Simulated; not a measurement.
## Run report: AlNi$_{3}$, single-point calculation

- system: AlNi$_{3}$ (12 atoms in the cell)
- method: DFT, PBE, plane waves, PAW, spin-polarised

The structure derives from a Materials Project entry. Figures and captions count atoms from 1; the log counts them from 0 in places.

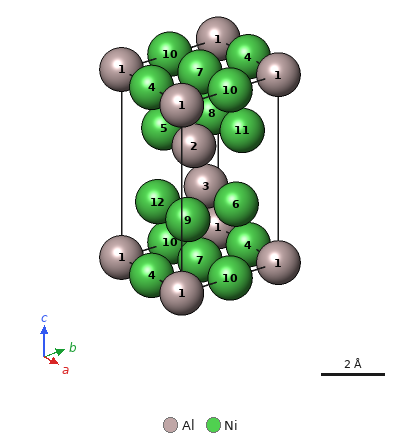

The structure (spheres-only view of the cell of the calculation, seen slightly off an axis; atoms are numbered from 1 in the order of the input).

### Key numbers

| quantity | value |
| --- | --- |
| outcome | converged |
| space group (tolerance 0.01 Å) | Pm-3m (221) |
| electrons treated | 171 |
| free energy | −54175.1987 eV |
| Fermi energy | 15.742 eV |
| gap on the k-point mesh | none (metallic) |
| net moment of the cell | 2.23 μB |
| integrated absolute moment | 2.83 μB |
| pressure | 0.01 GPa |
| largest force (length of the vector) | under 0.001 eV/Å |
| hardware | 2 threads of Intel Xeon (Sapphire Rapids), 176 GiB of memory available, shared host |
| wall time | 3.1 min (CPU time 5.6 min) |
| peak memory | 2 GiB |

### Remarks

Settings chosen away from the usual ones: scf.initial_density.chi_scale set to 0.3; scf.convergence.dr2_threshold set to 0.0001; scf.mixing.preconditioner set to kerker. These settings are looser than, or depart from, a standard set-up, so the numbers are not reference values for this system. The program warns: the SCF threshold is loose for the printed forces; the SCF threshold is looser than advised for the printed stress.

### Input
```yaml
crystal:
  lattice:
    - [0.0, -3.5666788189, 3.5666788189]
    - [-3.5666788189, 3.5666788189, 0.0]
    - [-3.5666788189, -3.5666788189, -3.5666788189]
  atoms:
    - { symbol: Al, position: [0.0, 0.0, 0.0] }
    - { symbol: Al, position: [0.6666666667, 0.3333333333, 0.6666666667] }
    - { symbol: Al, position: [0.3333333333, 0.6666666667, 0.3333333333] }
    - { symbol: Ni, position: [0.5, 1.0, 0.0], spin: 0.3 }
    - { symbol: Ni, position: [0.1666666667, 0.3333333333, 0.6666666667], spin: 0.3 }
    - { symbol: Ni, position: [0.8333333333, 0.6666666667, 0.3333333333], spin: 0.3 }
    - { symbol: Ni, position: [0.5, 0.5, 0.0], spin: 0.3 }
    - { symbol: Ni, position: [0.1666666667, 0.8333333333, 0.6666666667], spin: 0.3 }
    - { symbol: Ni, position: [0.8333333333, 0.1666666667, 0.3333333333], spin: 0.3 }
    - { symbol: Ni, position: [0.0, 0.5, 0.0], spin: 0.3 }
    - { symbol: Ni, position: [0.6666666667, 0.8333333333, 0.6666666667], spin: 0.3 }
    - { symbol: Ni, position: [0.3333333333, 0.1666666667, 0.3333333333], spin: 0.3 }
basis:
  ecutwfc: 420
kpoints:
  mp_grid: { grid: [12, 12, 6] }
hamiltonian:
  xc: pbe
scf:
  occupations: { method: gaussian, width: 0.1 }
  initial_density: { chi_scale: 0.3 }
  convergence: { dr2_threshold: 0.0001 }
  mixing: { preconditioner: kerker }
output:
  forces: true
  eigenvalues: true
  stress: true
magnetization:
  spin_polarized: true
```

Run as:
```bash
dft run input.yaml --threads 2 --pin off --max-ram 5120MiB --backend cpu --events-out ev --progress --plain --runs-dir out
```

### The program's output
```
Warning: scf.convergence.dr2_threshold = 1e-4 eV is looser than this run's default, which is 1e-7 eV or tighter. The error in the forces grows as the threshold's square root, so leave the key out unless less accurate forces are enough
Warning: output.stress: scf.convergence.dr2_threshold = 1e-4 eV is looser than the 1.2e-9 eV advised for a printed stress (1e-10 eV for each atom of the cell: 12). What an SCF threshold leaves in a stress goes as its square root, and in the free energy as the threshold itself, and one threshold admits the most on a small cell: of the crystals measured, under no hybrid functional and no lock of the moments, on runs that ended without the residual-converged pass, on stresses that held no estimate of that error, the worst erred by over 100 MPa in a component at 1e-7 eV an atom and by under 5 at 1e-10. Set scf.convergence.dr2_threshold to 1.2e-9 eV or tighter. The threshold is an SCF's pass mark: one that does not reach it within its budget of iterations ends unconverged, or closes short of it on a stop that the run arms, and scf.convergence.dr2_threshold's page says what that costs each kind of run
Engine: dft, x86_64-unknown-linux-gnu
Pseudopotentials: kind: paw
Pseudopotential: Al, paw, valence charge 3, recommended cutoff 420 eV (normal), Al.paw
Pseudopotential: Ni, paw, valence charge 18, recommended cutoff 420 eV (normal), Ni.paw
Functional definition: PBE
  parameter kappa = 0.804
  parameter beta = 0.06672455060314922
  exchange = pbe_x(kappa = kappa, mu = beta*pi^2/3)
  correlation = pbe_c(beta = beta)
Crystal: 12 atoms, lattice volume = 136.117 Å³
Basis set: ecut = 420 eV, 2679 PW (Γ), exchange–correlation on 72×72×90 points (8 copies of the dense FFT grid, shifted against one another)
Bands: 105, of which v1, the nominal top of the filled ones, is band 86 counted from 1 (85 counted from 0)
Symmetry: 36 space group operations
Space group: Pm-3m (ITA 221), of the structure as read, at distance tolerance 5.1e-5 Å
Magnetic group: BNS 221.92 (UNI 1594), of the structure as read, at distance tolerance 5.1e-5 Å
k-points: 100 of 864
Non-local potential: Al, projectors of the file, l = 0: 2, l = 1: 2, l = 2: 1
Non-local potential: Ni, projectors of the file, l = 0: 3, l = 1: 2, l = 2: 3, l = 3: 1
PAW form: soft (Blöchl's): semilocal exchange-correlation on the pseudo side does not see the compensation charge
PAW one-centre angular grid: Al, 110 points (default); XC on 64 Gauss nodes
PAW one-centre angular grid: Ni, 590 points (default); XC on 64 Gauss nodes
Initial density: superposition of atomic densities (chi_scale 0.3, normalization cell)
Starting moments: Σ|m| = 2.7 μB on 9 of 12 sites
Initial wavefunctions: pseudopotential atomic-orbital guess
Functional: x = pbe(κ = 0.804, μ = 0.2195149727645171), c = pbe(β = 0.06672455060314922)
spin=Collinear: Kerker preconditioning applied to the charge; magnetization (m = ρ↑ − ρ↓) channel mixes plain (no charge-response kernel on spin).
iter 1 solved again at ethr=2.76e-3 eV; its pass at ethr=3.10e-3 eV (dr2=4.72e0 eV) is discarded
SCF iter   1: F=—  HF=-54166.316115 eV  |F-HF|=—  |Δ(HF+E_count)|=         —  Δρ=4.46e-2 (↑3.67e-2 ↓4.46e-2)  dr2=4.74e0  dr2_m=4.71e-2  M=2.222 μB ∫|m|=2.622 μB  β_m=0.30  ethr=2.76e-3  ⟨swp⟩=1.7  Hψ=96552  notcnv=0
Mixer restart at iter 1: flushing history
SCF iter   2: F=—  HF=-54165.706570 eV  |F-HF|=—  |Δ(HF+E_count)|=   6.10e-1  Δρ=2.53e-2 (↑2.53e-2 ↓1.86e-2)  dr2=1.23e0  dr2_m=1.51e-1  M=2.747 μB ∫|m|=3.166 μB  β_m=0.29  ethr=2.76e-3  ⟨swp⟩=2.1  Hψ=33109  notcnv=0
SCF iter   3: F=—  HF=-54168.624206 eV  |F-HF|=—  |Δ(HF+E_count)|=    2.92e0  Δρ=2.12e-2 (↑2.12e-2 ↓1.52e-2)  dr2=1.17e0  dr2_m=8.60e-2  M=2.691 μB ∫|m|=3.152 μB  β_m=0.38  ethr=7.18e-4  ⟨swp⟩=2.0  Hψ=25529  notcnv=0  defer=2312
SCF iter   4: F=—  HF=-54172.789327 eV  |F-HF|=—  |Δ(HF+E_count)|=    4.17e0  Δρ=1.72e-2 (↑1.72e-2 ↓1.45e-2)  dr2=1.27e0  dr2_m=1.30e-2  M=2.492 μB ∫|m|=3.013 μB  β_m=0.45  ethr=6.81e-4  ⟨swp⟩=2.2  Hψ=29882  notcnv=0  defer=2308
SCF iter   5: F=—  HF=-54174.498775 eV  |F-HF|=—  |Δ(HF+E_count)|=    1.71e0  Δρ=6.94e-3 (↑6.33e-3 ↓6.94e-3)  dr2=2.10e-1  dr2_m=2.37e-2  M=2.411 μB ∫|m|=2.944 μB  β_m=0.62  ethr=6.81e-4  ⟨swp⟩=2.1  Hψ=32986  notcnv=0  defer=2329
SCF iter   6: F=—  HF=-54175.164371 eV  |F-HF|=—  |Δ(HF+E_count)|=   6.66e-1  Δρ=4.48e-3 (↑4.45e-3 ↓4.48e-3)  dr2=5.17e-2  dr2_m=1.39e-4  M=2.169 μB ∫|m|=2.756 μB  β_m=0.81  ethr=1.23e-4  ⟨swp⟩=2.5  Hψ=34104  notcnv=0  defer=2333
SCF iter   7: F=—  HF=-54175.196637 eV  |F-HF|=—  |Δ(HF+E_count)|=   3.23e-2  Δρ=2.07e-3 (↑2.07e-3 ↓2.04e-3)  dr2=1.30e-2  dr2_m=1.73e-6  M=2.224 μB ∫|m|=2.813 μB  β_m=0.90  ethr=3.02e-5  ⟨swp⟩=2.1  Hψ=32786  notcnv=0  defer=2332
SCF iter   8: F=—  HF=-54175.197846 eV  |F-HF|=—  |Δ(HF+E_count)|=   1.21e-3  Δρ=1.05e-3 (↑1.05e-3 ↓8.28e-4)  dr2=3.44e-3  dr2_m=1.67e-5  M=2.233 μB ∫|m|=2.826 μB  β_m=0.93  ethr=7.62e-6  ⟨swp⟩=2.6  Hψ=30158  notcnv=0  defer=2341
SCF iter   9: F=—  HF=-54175.198700 eV  |F-HF|=—  |Δ(HF+E_count)|=   8.54e-4  Δρ=4.20e-4 (↑4.20e-4 ↓1.49e-4)  dr2=3.00e-4  dr2_m=2.63e-5  M=2.236 μB ∫|m|=2.829 μB  β_m=0.97  ethr=2.01e-6  ⟨swp⟩=2.0  Hψ=28541  notcnv=0  defer=2341
SCF iter  10: F=—  HF=-54175.198688 eV  |F-HF|=—  |Δ(HF+E_count)|=   1.22e-5  Δρ=4.07e-4 (↑1.87e-4 ↓4.07e-4)  dr2=3.29e-4  dr2_m=1.62e-5  M=2.234 μB ∫|m|=2.826 μB  β_m=0.97  ethr=1.75e-7  ⟨swp⟩=2.1  Hψ=32385  notcnv=0  defer=2341
SCF iter  11: F=—  HF=-54175.198712 eV  |F-HF|=—  |Δ(HF+E_count)|=   2.36e-5  Δρ=7.85e-5 (↑4.85e-5 ↓7.85e-5)  dr2=1.49e-5  dr2_m=2.93e-7  M=2.233 μB ∫|m|=2.824 μB  β_m=0.98  ethr=1.75e-7  ⟨swp⟩=2.0  Hψ=28599  notcnv=0  defer=2341
SCF iter  12: F=-54175.198712 eV  HF=-54175.198712 eV  |F-HF|=3.49e-10  |Δ(HF+E_count)|=   1.70e-7  Δρ=1.29e-6 (↑1.10e-6 ↓1.29e-6)  dr2=2.94e-9  dr2_m=8.89e-10  M=2.233 μB ∫|m|=2.824 μB  ethr=8.70e-9  ⟨swp⟩=8.1  Hψ=90101  notcnv=0
SCF 1 converged in 12 iterations: F = -54175.198712 eV  dr2 = 2.94e-9
  greatest PAW one-centre occupation: 1.001 electrons in one spin orbital (limit 2), on the Ni atom at site 11 (counted from 0), in its partial waves of l = 1
```

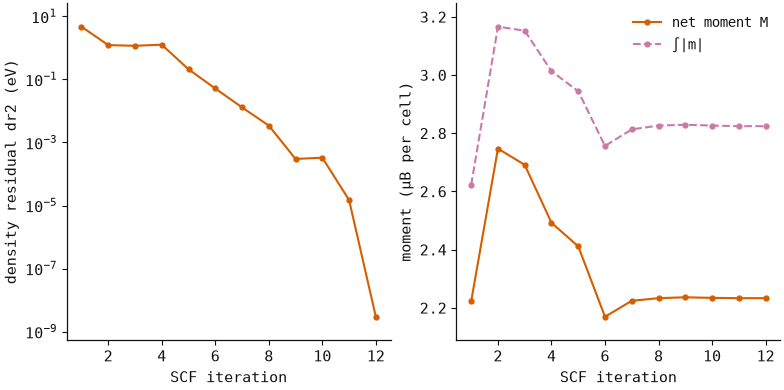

Convergence of the self-consistent field: density residual dr2 and magnetic moment against the SCF iteration. The residual falls almost steadily, with no more than small rises. The net moment starts and ends at 2.2 μB per cell, with excursions between 2.2 and 2.7 on the way.

```
SCF converged after 12 iterations
Magnetization: 2.2332 μB (86.6166 up, 84.3834 down)
Absolute magnetization: 2.8258 μB (∫|ρ↑−ρ↓|, with the PAW one-centre terms)
Spin contamination: 0.0352 ħ² per cell (⟨S²⟩ above its minimum at these occupations)
Per-site moments (μB) at R_I (Å): [(-0.017503609302234706, 1.0403343964029292), (-0.01750360930223432, 1.0403343964029288), (-0.017503609302234338, 1.0403343964029288), (0.276958259943485, 1.0403343964029292), (0.27695825994348483, 1.0403343964029288), (0.2769582599434853, 1.0403343964029288), (0.27695825994348483, 1.040334396402929), (0.2769582599434849, 1.0403343964029288), (0.2769582599434849, 1.040334396402929), (0.27695825994348416, 1.0403343964029292), (0.27695825994348505, 1.0403343964029288), (0.27695825994348444, 1.040334396402929)]
Free energy (F): -54175.198712 eV
Harris-Foulkes:  -54175.198712 eV  (|F-HF|=3.49e-10)
Internal energy: -54175.150035 eV  (E = F + TS)
E sigma→0 (E₀):  -54175.174374 eV
Entropy (-TS):   -0.048677 eV (-4.056 meV/atom)
Fermi energy:    15.741828 eV
--- Per-component energies (eV) ---
  E_band       = -2815.542651
  E_kinetic    = 2628.557527
  E_local      = -36103.531839  (includes V_loc(G=0)·N_el)
  E_nonlocal   = 5753.467788
  E_hartree    = 15369.847282
  E_xc         = -888.937342
  E_vxc        = -1079.659010  (∫ρ·V_xc dr)
  E_paw        = -16077.806833  (= ΣΔE_a)
  E_vpaw       = -4754.072264  (= ΣTr[D̂ρ^β])
  E_aug_tail   = 0.004228  (compensation charges beyond the density's cutoff)
  E_ewald      = -24856.750846
  E_smearing   = -0.048677  (= −TS)
  E_closure    = 0.000000  (closes the sum)
  Σ components = -54175.198712   (vs F -54175.198712, Δ=0.00e0)
--- Forces (eV/Å), atoms counted from 1 ---
  atom   1  Al     0.00000000     0.00000000     0.00000000
  atom   2  Al    -0.00000000     0.00000000    -0.00000000
  atom   3  Al     0.00000000     0.00000000     0.00000000
  atom   4  Ni     0.00000000    -0.00000000    -0.00000000
  atom   5  Ni    -0.00000000     0.00000000     0.00000000
  atom   6  Ni     0.00000000    -0.00000000    -0.00000000
  atom   7  Ni     0.00000000     0.00000000    -0.00000000
  atom   8  Ni     0.00000000    -0.00000000    -0.00000000
  atom   9  Ni     0.00000000     0.00000000     0.00000000
  atom  10  Ni    -0.00000000     0.00000000     0.00000000
  atom  11  Ni     0.00000000     0.00000000    -0.00000000
  atom  12  Ni     0.00000000     0.00000000     0.00000000
  max |Σ_I F_I| component: 5.06e-25 eV/Å
--- Stress (GPa, compression-positive) ---
        0.009201      -0.001646      -0.001646
       -0.001646       0.009201      -0.001646
       -0.001646      -0.001646       0.009201
  P = ⅓ Tr σ = 0.0092 GPa (0.092 kbar)
--- Band table (eV; the first three rows and the last of 200) ---
  k-point 0 ↑: bands = ["-87.3984", "-87.3843", "-87.3843", "-87.3773", "-87.3773", "-87.3773", "-87.3773", "-87.3703", "-87.3703", "-47.8580", "-47.8580", "-47.8431", "-47.8431", "-47.8427", "-47.8197", "-47.8197", "-47.8197", "-47.8197", "-47.8156", "-47.8156", "-47.7686", "-47.7685", "-47.7685", "-47.7485", "-47.7485", "-47.7485", "-47.7485", "-47.7353", "-47.7353", "-47.7190", "-47.7190", "-47.7190", "-47.7190", "-47.7138", "-47.7135", "-47.7135", "5.7632", "9.2643", "9.2643", "11.1601", "11.1601", "11.4231", "11.9619", "11.9619", "11.9619", "11.9619", "12.0935", "12.0935", "12.4375", "12.4375", "12.4378", "13.0176", "13.0176", "13.0780", "13.0780", "13.0780", "13.0780", "13.5433", "13.5433", "13.5913", "13.5913", "13.5913", "13.5913", "14.0646", "14.0646", "14.3574", "14.3577", "14.3577", "14.5575", "14.5575", "14.5575", "14.5575", "14.7911", "14.7911", "14.7911", "14.7911", "15.1719", "15.1719", "15.4690", "15.4951", "15.4951", "15.6373", "15.6374", "15.6374", "15.9405", "15.9405", "16.4466", "16.4466", "16.4466", "16.4466", "16.5572", "16.5577", "16.5577", "20.4306", "20.4306", "20.5319", "20.5319", "20.5319", "20.5319", "22.2117", "22.2117", "22.9287", "23.9654", "23.9654", "27.8585"]
  k-point 1 ↑: bands = ["-87.3979", "-87.3874", "-87.3818", "-87.3785", "-87.3785", "-87.3758", "-87.3758", "-87.3706", "-87.3706", "-47.8668", "-47.8518", "-47.8431", "-47.8399", "-47.8399", "-47.8273", "-47.8271", "-47.8271", "-47.8123", "-47.8123", "-47.7964", "-47.7697", "-47.7697", "-47.7672", "-47.7644", "-47.7644", "-47.7425", "-47.7346", "-47.7346", "-47.7294", "-47.7188", "-47.7188", "-47.7186", "-47.7186", "-47.7182", "-47.7140", "-47.7140", "5.8759", "8.3586", "9.9245", "11.2016", "11.3884", "11.4607", "11.8680", "11.8680", "12.0336", "12.0336", "12.0953", "12.0953", "12.4332", "12.4713", "12.4713", "12.7541", "12.9983", "12.9983", "13.1970", "13.2282", "13.2282", "13.3170", "13.5880", "13.5880", "13.6621", "13.6621", "13.8456", "14.0362", "14.2259", "14.3465", "14.3465", "14.3468", "14.5321", "14.5321", "14.5632", "14.5632", "14.7971", "14.7971", "14.8014", "14.8014", "15.1393", "15.1393", "15.3637", "15.3637", "15.4225", "15.4820", "15.5118", "15.6110", "15.6449", "15.9701", "15.9701", "16.1585", "16.5411", "16.7431", "16.7431", "16.8273", "16.8273", "19.6969", "20.0092", "20.0092", "21.3996", "21.3996", "21.4374", "21.9185", "22.4652", "22.4652", "23.2211", "26.2150", "27.0626"]
  k-point 2 ↑: bands = ["-87.3962", "-87.3906", "-87.3802", "-87.3793", "-87.3793", "-87.3742", "-87.3742", "-87.3714", "-87.3714", "-47.8749", "-47.8481", "-47.8440", "-47.8326", "-47.8322", "-47.8322", "-47.8310", "-47.8310", "-47.8102", "-47.8102", "-47.7761", "-47.7761", "-47.7732", "-47.7730", "-47.7730", "-47.7634", "-47.7503", "-47.7309", "-47.7263", "-47.7263", "-47.7255", "-47.7181", "-47.7181", "-47.7173", "-47.7173", "-47.7153", "-47.7153", "6.2104", "7.4867", "10.1002", "11.5632", "11.5721", "11.6288", "11.7902", "11.7902", "12.0725", "12.0725", "12.0968", "12.0968", "12.4142", "12.4803", "12.5689", "12.5689", "12.8770", "12.8770", "13.3512", "13.4576", "13.4700", "13.4700", "13.7067", "13.7067", "13.7075", "13.7771", "13.7771", "13.9063", "14.2974", "14.2974", "14.4574", "14.4973", "14.4973", "14.5415", "14.5415", "14.6655", "14.7369", "14.7369", "14.8671", "14.8671", "14.8719", "14.8719", "15.0886", "15.0886", "15.2551", "15.4264", "15.4736", "15.5307", "15.5752", "15.5923", "15.5923", "16.3088", "16.4934", "16.9806", "16.9806", "17.0391", "17.0391", "19.2503", "19.7508", "19.7508", "20.3242", "22.6083", "22.6083", "22.6687", "23.1802", "23.1802", "24.0302", "25.6165", "25.9015"]
  k-point 99 ↓: bands = ["-87.0368", "-87.0368", "-87.0368", "-87.0297", "-87.0297", "-87.0297", "-87.0226", "-87.0226", "-87.0226", "-47.4973", "-47.4973", "-47.4973", "-47.4918", "-47.4918", "-47.4918", "-47.4898", "-47.4898", "-47.4898", "-47.4626", "-47.4626", "-47.4626", "-47.4409", "-47.4409", "-47.4409", "-47.4338", "-47.4338", "-47.4338", "-47.4117", "-47.4117", "-47.4117", "-47.3488", "-47.3488", "-47.3488", "-47.3382", "-47.3382", "-47.3382", "8.7691", "8.7691", "8.7691", "9.6139", "9.6139", "9.6139", "12.3026", "12.3026", "12.3026", "12.6444", "12.6444", "12.6444", "12.9140", "12.9140", "12.9140", "13.2788", "13.2788", "13.2788", "13.4958", "13.4958", "13.4958", "13.5933", "13.5933", "13.5933", "13.8860", "13.8860", "13.8860", "13.8952", "13.8952", "13.8952", "14.5640", "14.5640", "14.5640", "14.6983", "14.6983", "14.6983", "14.8385", "14.8385", "14.8385", "14.9185", "14.9185", "14.9185", "15.1827", "15.1827", "15.1827", "15.2253", "15.2253", "15.2253", "15.8098", "15.8098", "15.8098", "18.7078", "18.7078", "18.7078", "19.1635", "19.1635", "19.1635", "20.1501", "20.1501", "20.1501", "20.5089", "20.5089", "20.5089", "25.4169", "25.4169", "25.4169", "25.8774", "25.8774", "25.8774"]
```
